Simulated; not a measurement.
# P_Zn (+1) in a 72-atom cell of ZnO (P6_3mc)

Wanted: the geometry of P_Zn at charge +1 in ZnO (P6_3mc), and the states that it brings. We take a cell of 72 host atoms with 1 Zn taken out and 1 P put in.

Main program and level: unnamed code; plane-wave PAW DFT, r2SCAN; relaxation and single points of a defect supercell at fixed charge in a uniform background.

## 1. Set-up

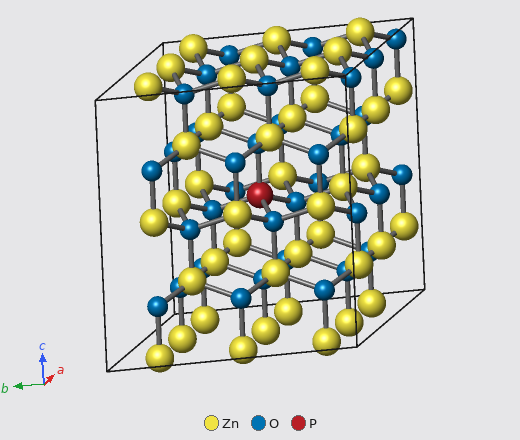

The starting structure, seen from a free direction (zinc yellow, oxygen blue, phosphorus red). Some periodic images of atoms are drawn too.

The cell holds 72 atoms: 35 Zn, 36 O and 1 P. Its edges and angles: a = 9.705 Å, b = 9.705 Å, c = 10.424 Å, α = 90.0°, β = 90.0°, γ = 120.0°. It derives from ZnO (space group P6_3mc). Nearest the centre at fractional (0.444, 0.556, 0.500): P38 at 0.00 Å, O11 at 1.97 Å, O43 at 1.97 Å, O35 at 1.97 Å, O40 at 1.98 Å, Zn9 at 3.21 Å, Zn41 at 3.21 Å, Zn13 at 3.21 Å. The cell carries charge +1.

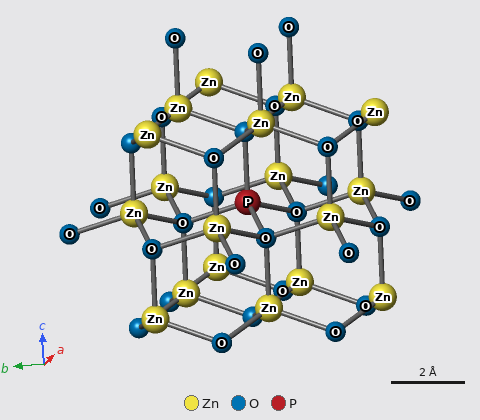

The atoms within 5 Å of the centre.

The host's dielectric constants go in as inputs: (5.30, 5.30, 5.34) for the electrons alone, (10.07, 10.07, 10.93) with the ions, from a response run on this crystal (DFPT, PBEsol) at that run's own cell.

The cell's shortest repeat is 9.7 Å.

## 2. Geometry, r2SCAN

Random displacements of about 0.05 Å break the site symmetry at the start, so that the relaxation can reach a distorted minimum if there is one. Forces are taken at one point at (¼, ¼, ¼). The cell holds 1 electron fewer than the neutral one, with a uniform background that keeps it neutral on the whole.

qp1.relax/input.yaml reads:

```yaml
crystal:
  lattice:
    - [9.70468648, 0.0, 0.0]
    - [-4.85234324, 8.40450503, 0.0]
    - [0.0, 0.0, 10.424417]
  atoms:
    - { symbol: Zn, position: [0.22222222, 0.11111111, 0.25020876] }
    - { symbol: Zn, position: [0.11111111, 0.22222222, 0.00020876] }
    - { symbol: O, position: [0.22222222, 0.11111111, 0.43994624] }
    - { symbol: O, position: [0.11111111, 0.22222222, 0.18994624] }
    - { symbol: Zn, position: [0.22222222, 0.11111111, 0.75020876] }
    - { symbol: Zn, position: [0.11111111, 0.22222222, 0.50020876] }
    - { symbol: O, position: [0.22222222, 0.11111111, 0.93994624] }
    - { symbol: O, position: [0.11111111, 0.22222222, 0.68994624] }
    - { symbol: Zn, position: [0.22222222, 0.44444444, 0.25020876] }
    - { symbol: Zn, position: [0.11111111, 0.55555556, 0.00020876] }
    - { symbol: O, position: [0.22222222, 0.44444444, 0.43994624] }
    - { symbol: O, position: [0.11111111, 0.55555556, 0.18994624] }
    - { symbol: Zn, position: [0.22222222, 0.44444444, 0.75020876] }
    - { symbol: Zn, position: [0.11111111, 0.55555556, 0.50020876] }
    - { symbol: O, position: [0.22222222, 0.44444444, 0.93994624] }
    - { symbol: O, position: [0.11111111, 0.55555556, 0.68994624] }
    - { symbol: Zn, position: [0.22222222, 0.77777778, 0.25020876] }
    - { symbol: Zn, position: [0.11111111, 0.88888889, 0.00020876] }
    - { symbol: O, position: [0.22222222, 0.77777778, 0.43994624] }
    - { symbol: O, position: [0.11111111, 0.88888889, 0.18994624] }
    - { symbol: Zn, position: [0.22222222, 0.77777778, 0.75020876] }
    - { symbol: Zn, position: [0.11111111, 0.88888889, 0.50020876] }
    - { symbol: O, position: [0.22222222, 0.77777778, 0.93994624] }
    - { symbol: O, position: [0.11111111, 0.88888889, 0.68994624] }
    - { symbol: Zn, position: [0.55555556, 0.11111111, 0.25020876] }
    - { symbol: Zn, position: [0.44444444, 0.22222222, 0.00020876] }
    - { symbol: O, position: [0.55555556, 0.11111111, 0.43994624] }
    - { symbol: O, position: [0.44444444, 0.22222222, 0.18994624] }
    - { symbol: Zn, position: [0.55555556, 0.11111111, 0.75020876] }
    - { symbol: Zn, position: [0.44444444, 0.22222222, 0.50020876] }
    - { symbol: O, position: [0.55555556, 0.11111111, 0.93994624] }
    - { symbol: O, position: [0.44444444, 0.22222222, 0.68994624] }
    - { symbol: Zn, position: [0.55555556, 0.44444444, 0.25020876] }
    - { symbol: Zn, position: [0.44444444, 0.55555556, 0.00020876] }
    - { symbol: O, position: [0.55555556, 0.44444444, 0.43994624] }
    - { symbol: O, position: [0.44444444, 0.55555556, 0.18994624] }
    - { symbol: Zn, position: [0.55555556, 0.44444444, 0.75020876] }
    - { symbol: P, position: [0.44444444, 0.55555556, 0.50020876] }
    - { symbol: O, position: [0.55555556, 0.44444444, 0.93994624] }
    - { symbol: O, position: [0.44444444, 0.55555556, 0.68994624] }
    - { symbol: Zn, position: [0.55555556, 0.77777778, 0.25020876] }
    - { symbol: Zn, position: [0.44444444, 0.88888889, 0.00020876] }
    - { symbol: O, position: [0.55555556, 0.77777778, 0.43994624] }
    - { symbol: O, position: [0.44444444, 0.88888889, 0.18994624] }
    - { symbol: Zn, position: [0.55555556, 0.77777778, 0.75020876] }
    - { symbol: Zn, position: [0.44444444, 0.88888889, 0.50020876] }
    - { symbol: O, position: [0.55555556, 0.77777778, 0.93994624] }
    - { symbol: O, position: [0.44444444, 0.88888889, 0.68994624] }
    - { symbol: Zn, position: [0.88888889, 0.11111111, 0.25020876] }
    - { symbol: Zn, position: [0.77777778, 0.22222222, 0.00020876] }
    - { symbol: O, position: [0.88888889, 0.11111111, 0.43994624] }
    - { symbol: O, position: [0.77777778, 0.22222222, 0.18994624] }
    - { symbol: Zn, position: [0.88888889, 0.11111111, 0.75020876] }
    - { symbol: Zn, position: [0.77777778, 0.22222222, 0.50020876] }
    - { symbol: O, position: [0.88888889, 0.11111111, 0.93994624] }
    - { symbol: O, position: [0.77777778, 0.22222222, 0.68994624] }
    - { symbol: Zn, position: [0.88888889, 0.44444444, 0.25020876] }
    - { symbol: Zn, position: [0.77777778, 0.55555556, 0.00020876] }
    - { symbol: O, position: [0.88888889, 0.44444444, 0.43994624] }
    - { symbol: O, position: [0.77777778, 0.55555556, 0.18994624] }
    - { symbol: Zn, position: [0.88888889, 0.44444444, 0.75020876] }
    - { symbol: Zn, position: [0.77777778, 0.55555556, 0.50020876] }
    - { symbol: O, position: [0.88888889, 0.44444444, 0.93994624] }
    - { symbol: O, position: [0.77777778, 0.55555556, 0.68994624] }
    - { symbol: Zn, position: [0.88888889, 0.77777778, 0.25020876] }
    - { symbol: Zn, position: [0.77777778, 0.88888889, 0.00020876] }
    - { symbol: O, position: [0.88888889, 0.77777778, 0.43994624] }
    - { symbol: O, position: [0.77777778, 0.88888889, 0.18994624] }
    - { symbol: Zn, position: [0.88888889, 0.77777778, 0.75020876] }
    - { symbol: Zn, position: [0.77777778, 0.88888889, 0.50020876] }
    - { symbol: O, position: [0.88888889, 0.77777778, 0.93994624] }
    - { symbol: O, position: [0.77777778, 0.88888889, 0.68994624] }
  host:
    repeats: [3, 3, 2]
    atoms:
      - { symbol: Zn, position: [0.66666667, 0.33333333, 0.50041752] }
      - { symbol: Zn, position: [0.33333333, 0.66666667, 0.00041752] }
      - { symbol: O, position: [0.66666667, 0.33333333, 0.87989248] }
      - { symbol: O, position: [0.33333333, 0.66666667, 0.37989248] }
total_charge: 1
basis:
  ecutwfc: 500
  xc_grid: 2
hamiltonian:
  xc: r2scan
  pseudopotentials: { kind: paw, paw: { folder: soft_1 } }
kpoints:
  mp_grid: { grid: [1, 1, 1], shift: [0.25, 0.25, 0.25] }
scf:
  occupations: { method: fixed }
  max_iter: 60
output:
  forces: true
  charged_corrections:
    epsilon: [5.3, 5.3, 5.34]
    static_epsilon: [10.07, 10.07, 10.93]
    defect_position: [0.444444, 0.555556, 0.500209]
relax:
  f_tol: 0.02
  max_steps: 80
  random_displacement: { amplitude: 0.05, seed: 4729 }
checkpoint:
  write: "../qp1.relax.run"
  compress: false
  write_wavefunctions: true
  write_every: 100000
```

Launch:

```sh
> dft run input.yaml --threads 4 --pin off --max-ram 15073MiB --backend cpu --events-out ev --progress --plain --runs-dir out
```

Numbers of over 12 decimals in the logs are rounded to 6 here.

What it wrote:

```text
[... repeated set-up lines and file paths are left out, and long positions are rounded to six places ...]
Engine: dft, aarch64-unknown-linux-gnu
Pseudopotentials: kind: paw
Pseudopotential: Zn, paw, valence charge 12, recommended cutoff 500 eV (meta_gga), soft_1/Zn.paw
Pseudopotential: O, paw, valence charge 6, recommended cutoff 500 eV (meta_gga), soft_1/O.paw
Pseudopotential: P, paw, valence charge 5, recommended cutoff 500 eV (meta_gga), soft_1/P.paw
Functional definition: r2SCAN
  parameter k0 = 0.174
  parameter k1 = 0.065
  parameter a1 = 4.9479
  exchange = r2scan_x(k0 = k0, k1 = k1, a1 = a1)
  correlation = r2scan_c
Crystal: 72 atoms, lattice volume = 850.248 Å³
Basis set: ecut = 500 eV, 21561 PW (Γ), exchange–correlation on 144×144×160 points (8 copies of the dense FFT grid, shifted against one another)
Bands: 392, of which v1, the nominal top of the filled ones, is band 320 counted from 1 (319 counted from 0)
Symmetry: 1 space group operations
k-points: 1
Non-local potential: Zn, projectors of the file, l = 0: 2, l = 1: 2, l = 2: 3, l = 3: 1
Non-local potential: O, projectors of the file, l = 0: 2, l = 1: 2, l = 2: 1
Non-local potential: P, projectors of the file, l = 0: 2, l = 1: 2, l = 2: 1
PAW form: soft (Blöchl's): semilocal exchange-correlation on the pseudo side does not see the compensation charge
PAW frozen core: Zn, regenerated for the run's functional (the file was generated under x = pbe(κ = 0.804, μ = 0.219515), c = pbe(β = 0.066725))
PAW frozen core: O, regenerated for the run's functional (the file was generated under x = pbe(κ = 0.804, μ = 0.219515), c = pbe(β = 0.066725))
PAW frozen core: P, regenerated for the run's functional (the file was generated under x = pbe(κ = 0.804, μ = 0.219515), c = pbe(β = 0.066725))
PAW one-centre angular grid: Zn, 590 points (default); XC on 160 Gauss nodes
PAW one-centre angular grid: O, 302 points (default); XC on 160 Gauss nodes
PAW one-centre angular grid: P, 302 points (default); XC on 160 Gauss nodes
Initial density: superposition of atomic densities (chi_scale 0.1, normalization cell, long waves kept (reshape's long-wave potential 0.29 eV rms))
Initial wavefunctions: pseudopotential atomic-orbital guess
Functional: x = r2scan, c = r2scan; τ floored in thin density (d = 2e-4 eV/Å³)
SCF iter   1: F=—  HF=-137680.481926 eV  |F-HF|=—  |Δ(HF+E_count)|=         —  Δρ=1.33e-1  dr2=9.93e1  dr2_τ=1.75e0  ethr=3.10e-3  ⟨swp⟩=5.0  Hψ=1749  notcnv=0  defer=70
preconditioner: auto → Resta (q_TF=auto, 2.602 Å⁻¹)  ε∞=5.6  [insulator: Δε(μ)=0.641 eV  Ē_g=14.957 eV  n_scr=242 (ndim 8)  ℏωp=32.2 eV  f_vac=0.000  ε∞_Penn≈5.6]
SCF iter   2: F=—  HF=-137656.618243 eV  |F-HF|=—  |Δ(HF+E_count)|=    2.39e1  Δρ=3.33e-2  dr2=9.07e0  dr2_τ=5.40e-1  ethr=3.10e-3  ⟨swp⟩=3.0  Hψ=722  notcnv=0  defer=69
SCF iter   3: F=—  HF=-137655.013615 eV  |F-HF|=—  |Δ(HF+E_count)|=    1.60e0  Δρ=2.21e-2  dr2=3.75e0  dr2_τ=1.11e-1  ethr=1.42e-3  ⟨swp⟩=2.0  Hψ=756  notcnv=0  defer=69
SCF iter   4: F=—  HF=-137654.913733 eV  |F-HF|=—  |Δ(HF+E_count)|=   9.99e-2  Δρ=8.70e-3  dr2=3.71e-1  dr2_τ=1.33e-2  ethr=5.86e-4  ⟨swp⟩=3.0  Hψ=710  notcnv=0  defer=70
SCF iter   5: F=—  HF=-137655.171201 eV  |F-HF|=—  |Δ(HF+E_count)|=   2.57e-1  Δρ=2.30e-3  dr2=5.13e-2  dr2_τ=3.39e-3  ethr=5.79e-5  ⟨swp⟩=3.0  Hψ=713  notcnv=0  defer=70
SCF iter   6: F=—  HF=-137655.167072 eV  |F-HF|=—  |Δ(HF+E_count)|=   4.13e-3  Δρ=1.45e-3  dr2=1.22e-2  dr2_τ=1.04e-3  ethr=8.01e-6  ⟨swp⟩=3.0  Hψ=654  notcnv=0  defer=70
SCF iter   7: F=—  HF=-137655.165686 eV  |F-HF|=—  |Δ(HF+E_count)|=   1.39e-3  Δρ=6.53e-4  dr2=2.46e-3  dr2_τ=1.03e-4  ethr=1.91e-6  ⟨swp⟩=3.0  Hψ=652  notcnv=0  defer=70
SCF iter   8: F=—  HF=-137655.167412 eV  |F-HF|=—  |Δ(HF+E_count)|=   1.73e-3  Δρ=2.66e-4  dr2=3.89e-4  dr2_τ=3.65e-5  ethr=3.84e-7  ⟨swp⟩=2.0  Hψ=651  notcnv=0  defer=70
SCF iter   9: F=—  HF=-137655.167322 eV  |F-HF|=—  |Δ(HF+E_count)|=   9.03e-5  Δρ=8.94e-5  dr2=5.57e-5  dr2_τ=4.07e-6  ethr=6.07e-8  ⟨swp⟩=2.0  Hψ=646  notcnv=0  defer=70
SCF iter  10: F=-137655.167316 eV  HF=-137655.167321 eV  |F-HF|=4.98e-6  |Δ(HF+E_count)|=   6.92e-7  Δρ=3.67e-5  dr2=9.27e-6  dr2_τ=7.44e-7  ethr=1.56e-9  ⟨swp⟩=5.0  Hψ=1638  notcnv=0
SCF 1 converged in 10 iterations: F = -137655.167316 eV  dr2 = 9.27e-6
  greatest PAW one-centre occupation: 0.987 electrons in one spin orbital (limit 2), on the Zn atom at site 32 (counted from 0), in its partial waves of l = 2
relax step   1: F+E_penalty+E_count = -137655.16731601 eV  Δ(F+E_penalty+E_count) = +0.000e0 eV  max|allowed force component| = 1.335e0 eV/Å  Δτ_max = 0.0000 Å  (10 SCF iters, dr2 threshold 1.00e-5 eV, accepted)
[... the SCF cycles and remarks between the steps are left out from here to the last step ...]
relax step   2: F+E_penalty+E_count = -137655.92673819 eV  Δ(F+E_penalty+E_count) = -7.594e-1 eV  max|allowed force component| = 9.508e-1 eV/Å  Δτ_max = 0.0391 Å  (6 SCF iters, dr2 threshold 1.00e-4 eV, accepted)
relax step   3: F+E_penalty+E_count = -137656.75801780 eV  Δ(F+E_penalty+E_count) = -8.313e-1 eV  max|allowed force component| = 1.308e0 eV/Å  Δτ_max = 0.2000 Å  (7 SCF iters, dr2 threshold 5.65e-5 eV, accepted)
relax step   4: F+E_penalty+E_count = -137657.36491449 eV  Δ(F+E_penalty+E_count) = -6.069e-1 eV  max|allowed force component| = 1.064e0 eV/Å  Δτ_max = 0.1933 Å  (7 SCF iters, dr2 threshold 1.00e-4 eV, accepted)
relax step   5: F+E_penalty+E_count = -137657.62269604 eV  Δ(F+E_penalty+E_count) = -2.578e-1 eV  max|allowed force component| = 1.465e0 eV/Å  Δτ_max = 0.1957 Å  (7 SCF iters, dr2 threshold 1.00e-4 eV, accepted)
relax step   6: F+E_penalty+E_count = -137657.97397474 eV  Δ(F+E_penalty+E_count) = -3.513e-1 eV  max|allowed force component| = 3.201e-1 eV/Å  Δτ_max = 0.2000 Å  (7 SCF iters, dr2 threshold 1.00e-4 eV, accepted)
relax step   7: F+E_penalty+E_count = -137658.07127878 eV  Δ(F+E_penalty+E_count) = -9.730e-2 eV  max|allowed force component| = 1.812e-1 eV/Å  Δτ_max = 0.2000 Å  (7 SCF iters, dr2 threshold 6.40e-6 eV, accepted)
relax step   8: F+E_penalty+E_count = -137657.95684003 eV  Δ(F+E_penalty+E_count) = +1.144e-1 eV  max|allowed force component| = 5.795e-1 eV/Å  Δτ_max = 0.1332 Å  (8 SCF iters, dr2 threshold 2.05e-6 eV, rejected (line search))
relax step   9: F+E_penalty+E_count = -137658.08489720 eV  Δ(F+E_penalty+E_count) = -1.362e-2 eV  max|allowed force component| = 4.492e-2 eV/Å  Δτ_max = 0.0471 Å  (9 SCF iters, accepted)
relax step  10: F+E_penalty+E_count = -137658.08574857 eV  Δ(F+E_penalty+E_count) = -8.514e-4 eV  max|allowed force component| = 2.879e-2 eV/Å  Δτ_max = 0.0074 Å  (7 SCF iters, accepted)
SCF iter   1: F=—  HF=-137658.085007 eV  |F-HF|=—  |Δ(HF+E_count)|=         —  Δρ=1.75e-4  dr2=1.26e-4  dr2_τ=6.78e-4  ethr=1.65e-7  ⟨swp⟩=5.0  Hψ=885  notcnv=0  defer=70
SCF iter   2: F=—  HF=-137658.085117 eV  |F-HF|=—  |Δ(HF+E_count)|=   1.10e-4  Δρ=9.32e-5  dr2=3.20e-5  dr2_τ=1.01e-6  ethr=1.97e-8  ⟨swp⟩=2.0  Hψ=747  notcnv=0  defer=68
SCF iter   3: F=—  HF=-137658.085801 eV  |F-HF|=—  |Δ(HF+E_count)|=   6.84e-4  Δρ=2.08e-5  dr2=2.68e-6  dr2_τ=3.41e-7  ethr=5.00e-9  ⟨swp⟩=2.0  Hψ=646  notcnv=0  defer=68
SCF iter   4: F=—  HF=-137658.085801 eV  |F-HF|=—  |Δ(HF+E_count)|=   1.02e-7  Δρ=9.28e-6  dr2=5.61e-7  dr2_τ=6.03e-8  ethr=4.19e-10  ⟨swp⟩=3.0  Hψ=647  notcnv=0  defer=68
SCF iter   5: F=—  HF=-137658.085801 eV  |F-HF|=—  |Δ(HF+E_count)|=   3.82e-8  Δρ=3.19e-6  dr2=1.00e-7  dr2_τ=2.49e-9  ethr=8.77e-11  ⟨swp⟩=3.0  Hψ=748  notcnv=0  defer=68
SCF iter   6: F=-137658.085801 eV  HF=-137658.085801 eV  |F-HF|=3.95e-8  |Δ(HF+E_count)|=   1.93e-8  Δρ=2.34e-6  dr2=3.32e-8  dr2_τ=1.83e-9  ethr=1.56e-11  ⟨swp⟩=5.0  Hψ=1424  notcnv=0
SCF 11 converged in 6 iterations: F = -137658.085801 eV  dr2 = 3.32e-8
relax step  11: F+E_penalty+E_count = -137658.08580102 eV  Δ(F+E_penalty+E_count) = -5.245e-5 eV  max|allowed force component| = 1.004e-2 eV/Å  Δτ_max = 0.0020 Å  (6 SCF iters, accepted)
NSCF: frozen V_eff on 1 k-points
the band table was solved once a step of the walk had ended and its energy, with any forces and stress, was formed, with the checks that follow a solve (1508 applications of the Hamiltonian). They found nothing against the state; [...]
iter 1 solved again at ethr=5.17e-12 eV; its pass at ethr=3.10e-3 eV (dr2=3.31e-8 eV) is discarded
SCF iter   1: F=—  HF=-137658.085801 eV  |F-HF|=—  |Δ(HF+E_count)|=         —  Δρ=2.34e-6  dr2=3.31e-8  dr2_τ=1.83e-9  ethr=5.17e-12  ⟨swp⟩=3.0  Hψ=1409  notcnv=0
SCF iter   2: F=-137658.085801 eV  HF=-137658.085801 eV  |F-HF|=3.35e-9  |Δ(HF+E_count)|=   1.08e-8  Δρ=7.53e-7  dr2=6.11e-9  dr2_τ=4.27e-10  ethr=5.17e-12  ⟨swp⟩=4.0  Hψ=1138  notcnv=0
SCF 12 converged in 2 iterations: F = -137658.085801 eV  dr2 = 6.11e-9
NSCF: frozen V_eff on 1 k-points
the band table was solved once a step of the walk had ended and its energy, with any forces and stress, was formed, with the checks that follow a solve (1115 applications of the Hamiltonian). They found nothing against the state; [...]
SCF converged after 2 iterations
Free energy (F): -137658.085801 eV
Harris-Foulkes:  -137658.085801 eV  (|F-HF|=3.35e-9)
Internal energy: -137658.085801 eV  (E = F + TS)
E sigma→0 (E₀):  -137658.085801 eV
Fermi energy:    7.495238 eV
--- Per-component energies (eV) ---
  E_band       = 809.271644
  E_kinetic    = 11255.108546
  E_local      = -78903.345588  (includes V_loc(G=0)·N_el)
  E_nonlocal   = 31002.220363
  E_hartree    = 29822.082489
  E_xc         = -5035.602400
  E_vxc        = -5490.041848  (∫ρ·V_xc dr)
  E_paw        = -73646.486043  (= ΣΔE_a)
  E_vpaw       = -17022.223794  (= ΣTr[D̂ρ^β])
  E_aug_tail   = 0.011639  (compensation charges beyond the density's cutoff)
  E_vtau       = 323.377441  (kinetic-family band-sum trace: ∫τ·v_τ [+ j·A + Jᵃ·Aᵃ] dr)
  E_ewald      = -52144.442493
  E_core_change = -7.632313  (= ΣΔE_core)
  E_smearing   = -0.000000  (= −TS)
  E_closure    = -0.000000  (closes the sum)
  E_deformation_potential = 14.138640  (in the stress; not in F)
  Σ components = -137658.085801   (vs F -137658.085801, Δ=0.00e0)
--- Forces (eV/Å), atoms counted from 1 ---
  atom   1  Zn    -0.00042364    -0.00002360    -0.00002027
  atom   2  Zn    -0.00017027    -0.00015961     0.00039451
  [... 6 atoms left out ...]
  atom   9  Zn     0.00113664     0.00039987     0.00064580
  [... 1 atom left out ...]
  atom  11  O      0.00434570    -0.00073053     0.00231244
  [... 1 atom left out ...]
  atom  13  Zn     0.00070510     0.00064143    -0.00162818
  [... 19 atoms left out ...]
  atom  33  Zn    -0.00110038     0.00059876     0.00131735
  [... 1 atom left out ...]
  atom  35  O     -0.00010292    -0.00014896     0.00159084
  [... 2 atoms left out ...]
  atom  38  P     -0.01003605     0.00227762     0.00288938
  [... 1 atom left out ...]
  atom  40  O      0.00303659    -0.00171203    -0.00429681
  atom  41  Zn    -0.00001593    -0.00133536     0.00024477
  [... 1 atom left out ...]
  atom  43  O      0.00291072    -0.00069039     0.00121935
  [... 1 atom left out ...]
  atom  45  Zn    -0.00016727    -0.00120905    -0.00182361
  [... 27 atoms left out ...]
  max |Σ_I F_I| component: 1.06e-2 eV/Å
--- Charged-cell corrections in eV (Makov–Payne, q = +1.000 e, ε = [10.070, 10.070, 10.930]) ---
  F (periodic)     = -137658.085801  (uncorrected; the corrections below are reported, never added to it)
  E_corr1          = +0.209311  (monopole, q²α_M/2ε̄L, of the cell on which ε is isotropic)
  F Makov-Payne    = -137657.876490  (F + E_corr1; no measured alignment; for a localised charge, not one spread in a band: unchecked)
  no potential alignment in this run, which stands beside a crystal: run the host's input off dft write-host-input, and read the two finished runs by dft place-levels (neither reads a slab, a wire or a sheet, whose cell leaves a vacuum)
--- Band table (eV) ---
  k-point 0: bands = ["-14.7633", "-13.2065", "-13.2045", "-12.0606", [... 384 left out ...] "17.4974", "17.5671", "17.6946", "17.7491"]
--- Relaxed structure (11 steps of the walk, 10 accepted, 0 SCFs on fresh bases) ---
  F+E_penalty+E_count = -137658.08580102 eV   max|allowed force component| = 1.004e-2 eV/Å
  atoms:
    - { symbol: Zn, position: [0.224323, 0.112833, 0.249168] }
    - { symbol: Zn, position: [0.108699, 0.223364, 0.003883] }
    [... 6 atoms left out ...]
    - { symbol: Zn, position: [0.225304, 0.448135, 0.246886] }
    [... 1 atom left out ...]
    - { symbol: O, position: [0.261163, 0.473045, 0.459519] }
    [... 1 atom left out ...]
    - { symbol: Zn, position: [0.209475, 0.443076, 0.756343] }
    [... 19 atoms left out ...]
    - { symbol: Zn, position: [0.559774, 0.439915, 0.243804] }
    [... 1 atom left out ...]
    - { symbol: O, position: [0.611128, 0.388470, 0.403884] }
    [... 2 atoms left out ...]
    - { symbol: P, position: [0.446669, 0.552975, 0.508887] }
    [... 1 atom left out ...]
    - { symbol: O, position: [0.432915, 0.566641, 0.666847] }
    - { symbol: Zn, position: [0.551502, 0.774390, 0.246903] }
    [... 1 atom left out ...]
    - { symbol: O, position: [0.526608, 0.738503, 0.459425] }
    [... 1 atom left out ...]
    - { symbol: Zn, position: [0.556569, 0.790215, 0.756381] }
    [... 27 atoms left out ...]
```

Elapsed: 6.7 min, on 4 threads of Arm Neoverse V1, shared host; peak memory 2.8 GiB.

(Part 1 of 2 ends here.)

[Logs are printed without paths, hosts, clocks, repeated set-up lines and the standing remarks that a program may print on its own settings, such as how far it seeks lower states.]

[Hosts, paths, dates, database ids (printed as entryN), source tags and the programs' standing remarks are cut or masked in the printed files.]

[A defect's name tells the site on which it was built; relaxed atoms can leave that site.]

[For some hosts the program warned that the k-mesh of the response run may be too coarse for force constants and the static dielectric constant; such warnings are not shown here.]
